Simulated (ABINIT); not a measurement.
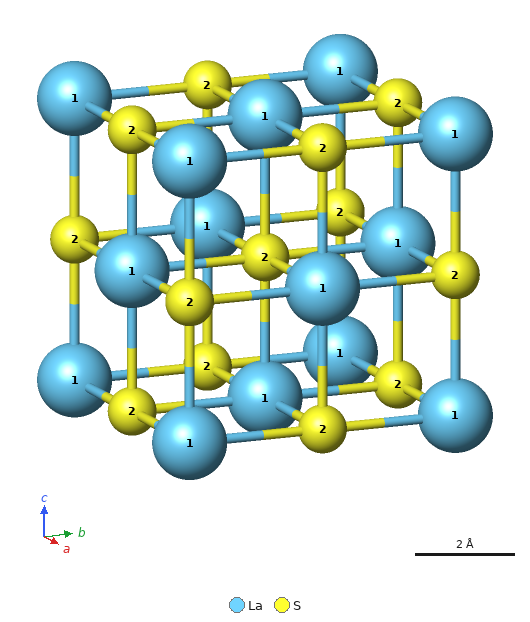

*The structure (ball-and-stick view of the cell 4 times as large as that of the calculation, set on its symmetry axes, seen slightly off an axis; atoms are numbered from 1 in the order of the input). An atom can appear more than once, as a periodic image.*

Near neighbours in the periodic cell (some may lie outside the picture): La has 6 S at 2.93 Å; S has 6 La at 2.93 Å.

LaS: positron calculation (part 1 of 2)

System: LaS (2 atoms in the cell).
Method: Kohn-Sham DFT of a periodic cell, PBEsol, JTH PAW PBE v2.0, no spin polarisation (ABINIT 10.8.3).

The structure derives from an entry of the Crystallography Open Database.

**The input**
```
# Datasets
ndtset 2

# Pseudopotentials
pp_dirpath "./"
pseudos "La.GGA_PBE-JTH.xml, S.GGA_PBE-JTH.xml"

# Structure
acell 3*1.0
rprim
     0.0000000000     5.5312283668     5.5312283668
     5.5312283668     0.0000000000     5.5312283668
     5.5312283668     5.5312283668     0.0000000000
ntypat 2
znucl 57 16
natom 2
typat 1 2
xred
            0.0            0.0            0.0
            1/2            1/2            1/2

# Plane-wave basis
ecut 15.0
pawecutdg 30.0

# Exchange and correlation
ixc -116133

# SCF cycle
nstep 80

# Output
iomode 3
prteig 0
prtebands 0
prtwf 0

# Dataset 1: electrons
kptopt1 1
ngkpt1 6 6 6
nshiftk1 1
shiftk1 0.0 0.0 0.0
nband1 16
occopt1 3
tsmear1 0.00183747
tolvrs1 1.0e-10
prtden1 1

# Dataset 2: positron in the electrons' density
positron2 1
ixcpositron2 11
getden2 1
kptopt2 0
nkpt2 1
kpt2 0.0 0.0 0.0
nband2 1
occopt2 2
occ2 1.0
posocc2 1.0
toldfe2 1.0e-7
nline2 10
nnsclo2 2
optforces2 0
optstress2 0
prtden2 0
```

Hardware: 1 thread of Intel Xeon (Sapphire Rapids), 32 GiB of memory available, shared host.

Run as:
```bash
abinit run.abi > log 2>&1
```

**The program's output**
```
.Version 10.8.3 of ABINIT
 DATASET    1 : space group Fm -3 m (#225); Bravais cF (face-center cubic)
================================================================================
 Values of the parameters that define the memory need for DATASET  1.
     intxc =       0    ionmov =       0      iscf =      17    lmnmax =      32
     lnmax =       8     mgfft =      30  mpssoang =       4    mqgrid =    3001
     natom =       2  nloc_mem =       2    nspden =       1   nspinor =       1
    nsppol =       1      nsym =      48    n1xccc =       1    ntypat =       2
    occopt =       3   xclevel =       2
       mpw =         955          nfft =       27000          nkpt =          16
 PAW method is used; the additional fine FFT grid is defined by:
   mgfftf=        40    nfftf =     64000
================================================================================
================================================================================

 DATASET    2 : space group Fm -3 m (#225); Bravais cF (face-center cubic)
================================================================================
 Values of the parameters that define the memory need for DATASET  2.
     intxc =       0    ionmov =       0      iscf =      17    lmnmax =      32
     lnmax =       8     mgfft =      30  mpssoang =       4    mqgrid =    3001
     natom =       2  nloc_mem =       2    nspden =       1   nspinor =       1
    nsppol =       1      nsym =      48    n1xccc =       1    ntypat =       2
    occopt =       2   xclevel =       2
       mpw =         471          nfft =       27000          nkpt =           1
 PAW method is used; the additional fine FFT grid is defined by:
   mgfftf=        40    nfftf =     64000
================================================================================
================================================================================

--------------------------------------------------------------------------------
------------- Echo of variables that govern the present computation ------------
--------------------------------------------------------------------------------
 -outvars: echo values of preprocessed input variables --------
            acell      1.0000000000E+00  1.0000000000E+00  1.0000000000E+00 Bohr
              amu      1.38905500E+02  3.20660000E+01
             ecut      1.50000000E+01 Hartree
           getden1          0
           getden2          1
              ixc     -116133
      ixcpositron1          1
      ixcpositron2         11
           jdtset        1    2
           kptopt1          1
           kptopt2          0
         kptrlatt        6    0    0      0    6    0      0    0    6
          kptrlen1     4.69340290E+01
          kptrlen2     3.00000000E+01
            natom           2
            nband1         16
            nband2          1
           ndtset           2
            ngfft          30      30      30
          ngfftdg          40      40      40
             nkpt1         16
             nkpt2          1
            nline1          4
            nline2         10
           nnsclo1          0
           nnsclo2          2
            nstep          80
             nsym          48
           ntypat           2
           occopt1          3
           occopt2          2
        optforces1          2
        optforces2          0
        optstress1          1
        optstress2          0
        pawecutdg      3.00000000E+01 Hartree
         positron1          0
         positron2          1
           prtden1          1
           prtden2          0
        prtebands           0
           prteig           0
            prtwf           0
            rprim      0.0000000000E+00  5.5312283668E+00  5.5312283668E+00
                       5.5312283668E+00  0.0000000000E+00  5.5312283668E+00
                       5.5312283668E+00  5.5312283668E+00  0.0000000000E+00
           shiftk1     0.00000000E+00  0.00000000E+00  0.00000000E+00
           shiftk2     5.00000000E-01  5.00000000E-01  5.00000000E-01
          spgroup         225
           toldfe1     0.00000000E+00 Hartree
           toldfe2     1.00000000E-07 Hartree
           tolvrs1     1.00000000E-10
           tolvrs2     0.00000000E+00
           tsmear1     1.83747000E-03 Hartree
           tsmear2     1.00000000E-02 Hartree
            typat      1  2
           useylm           1
           xangst      0.0000000000E+00  0.0000000000E+00  0.0000000000E+00
                       2.9269999980E+00  2.9269999980E+00  2.9269999980E+00
            xcart      0.0000000000E+00  0.0000000000E+00  0.0000000000E+00
                       5.5312283668E+00  5.5312283668E+00  5.5312283668E+00
             xred      0.0000000000E+00  0.0000000000E+00  0.0000000000E+00
                       5.0000000000E-01  5.0000000000E-01  5.0000000000E-01
            znucl       57.00000   16.00000

================================================================================

 chkinp: Checking input parameters for consistency, jdtset=   1.

 chkinp: Checking input parameters for consistency, jdtset=   2.

================================================================================
== DATASET  1 ==================================================================

--- !DatasetInfo
iteration_state: {dtset: 1, }
dimensions: {natom: 2, nkpt: 16, mband: 16, nsppol: 1, nspinor: 1, nspden: 1, mpw: 955, }
cutoff_energies: {ecut:  15.0, pawecutdg:  30.0, }
electrons: {nelect:   1.70000000E+01, charge:   0.00000000E+00, occopt:   3.00000000E+00, tsmear:   1.83747000E-03, }
meta: {optdriver: 0, ionmov: 0, optcell: 0, iscf: 17, paral_kgb: 0, }
...

 Real(R)+Recip(G) space primitive vectors, cartesian coordinates (Bohr,Bohr^-1):
 R(1)=  0.0000000  5.5312284  5.5312284  G(1)= -0.0903958  0.0903958  0.0903958
 R(2)=  5.5312284  0.0000000  5.5312284  G(2)=  0.0903958 -0.0903958  0.0903958
 R(3)=  5.5312284  5.5312284  0.0000000  G(3)=  0.0903958  0.0903958 -0.0903958
 Unit cell volume ucvol=  3.3845019E+02 bohr^3
 Angles (23,13,12)=  6.00000000E+01  6.00000000E+01  6.00000000E+01 degrees

 Coarse grid specifications (used for wave-functions):

 getcut: wavevector=  0.0000  0.0000  0.0000  ngfft=  30  30  30
         ecut(hartree)=     15.000   => boxcut(ratio)=   2.20220

 getcut : COMMENT -
  Note that boxcut > 2.2 ; recall that boxcut=Gcut(box)/Gcut(sphere) = 2
  is sufficient for exact treatment of convolution.
  Such a large boxcut is a waste : you could raise ecut
  e.g. ecut=   18.186249 Hartrees makes boxcut=2

 Fine grid specifications (used for densities):

 getcut: wavevector=  0.0000  0.0000  0.0000  ngfft=  40  40  40
         ecut(hartree)=     30.000   => boxcut(ratio)=   2.07395

--- Pseudopotential description ------------------------------------------------
- pspini: atom type   1  psp file is ./La.GGA_PBE-JTH.xml
 Pseudopotential format is: paw10
 basis_size (lnmax)=  8 (lmn_size= 32), orbitals=   0   0   1   1   2   2   3   3
 Spheres core radius: rc_sph= 2.51647158
 Shapefunction is SIN type: shapef(r)=[sin(pi*r/rshp)/(pi*r/rshp)]**2
 Radius for shape functions =  1.95079210
 Compensation charge density is not taken into account in XC energy/potential

- pspini: atom type   2  psp file is ./S.GGA_PBE-JTH.xml
 Pseudopotential format is: paw10
 basis_size (lnmax)=  4 (lmn_size=  8), orbitals=   0   0   1   1
 Spheres core radius: rc_sph= 1.90380259
 Shapefunction is SIN type: shapef(r)=[sin(pi*r/rshp)/(pi*r/rshp)]**2
 Radius for shape functions =  1.40128485
 Compensation charge density is not taken into account in XC energy/potential

   1.13533979E+03                                ecore*ucvol(ha*bohr**3)
--------------------------------------------------------------------------------

================================================================================

--- !BeginCycle
iteration_state: {dtset: 1, }
solver: {iscf: 17, nstep: 80, nline: 4, wfoptalg: 10, }
tolerances: {tolvrs: 1.00E-10, }
...

     iter   Etot(hartree)      deltaE(h)  residm     nres2
 ETOT  1  -42.425389486328    -4.243E+01 2.622E-01 7.366E-01
 ETOT  2  -42.493747626995    -6.836E-02 1.663E-02 1.695E-01
 ETOT  3  -42.493406691959     3.409E-04 1.682E-03 3.453E-02
 ETOT  4  -42.493355101377     5.159E-05 9.019E-04 1.041E-03
 ETOT  5  -42.493360094263    -4.993E-06 4.700E-04 4.892E-05
 ETOT  6  -42.493360202687    -1.084E-07 4.900E-04 2.879E-06
 ETOT  7  -42.493360217552    -1.486E-08 2.429E-04 3.547E-07
 ETOT  8  -42.493360217675    -1.239E-10 2.652E-04 2.559E-08
 ETOT  9  -42.493360217930    -2.551E-10 1.158E-04 8.592E-10
 ETOT 10  -42.493360217943    -1.221E-11 1.185E-04 1.114E-10
 ETOT 11  -42.493360217941     1.840E-12 4.953E-05 1.191E-11

 At SCF step   11       nres2   =  1.19E-11 < tolvrs=  1.00E-10 =>converged.

 Cartesian components of stress tensor (hartree/bohr^3)
  sigma(1 1)=  6.60943867E-05  sigma(3 2)=  0.00000000E+00
  sigma(2 2)=  6.60943867E-05  sigma(3 1)=  0.00000000E+00
  sigma(3 3)=  6.60943867E-05  sigma(2 1)=  0.00000000E+00

--- !ResultsGS
iteration_state: {dtset: 1, }
comment   : Summary of ground state results
lattice_vectors:
- [  0.0000000,   5.5312284,   5.5312284, ]
- [  5.5312284,   0.0000000,   5.5312284, ]
- [  5.5312284,   5.5312284,   0.0000000, ]
lattice_lengths: [   7.82234,    7.82234,    7.82234, ]
lattice_angles: [ 60.000,  60.000,  60.000, ] # degrees, (23, 13, 12)
lattice_volume:   3.3845019E+02
convergence: {deltae:  1.840E-12, res2:  1.191E-11, residm:  4.953E-05, diffor: null, }
etotal    :  -4.24933602E+01
entropy   :   0.00000000E+00
fermie    :   2.38803987E-01
cartesian_stress_tensor: # hartree/bohr^3
- [  6.60943867E-05,   0.00000000E+00,   0.00000000E+00, ]
- [  0.00000000E+00,   6.60943867E-05,   0.00000000E+00, ]
- [  0.00000000E+00,   0.00000000E+00,   6.60943867E-05, ]
pressure_GPa:  -1.9446E+00
xred      :
- [  0.0000E+00,   0.0000E+00,   0.0000E+00, La]
- [  5.0000E-01,   5.0000E-01,   5.0000E-01,  S]
cartesian_forces: # hartree/bohr
- [ -0.00000000E+00,  -0.00000000E+00,  -0.00000000E+00, ]
- [ -0.00000000E+00,  -0.00000000E+00,  -0.00000000E+00, ]
force_length_stats: {min:   0.00000000E+00, max:   0.00000000E+00, mean:   0.00000000E+00, }
...

 Integrated electronic density in atomic spheres:
 ------------------------------------------------
 Atom  Sphere_radius  Integrated_density
    1        2.51647          7.94315850
    2        1.90380          3.57561667

================================================================================

 ----iterations are completed or convergence reached----
```
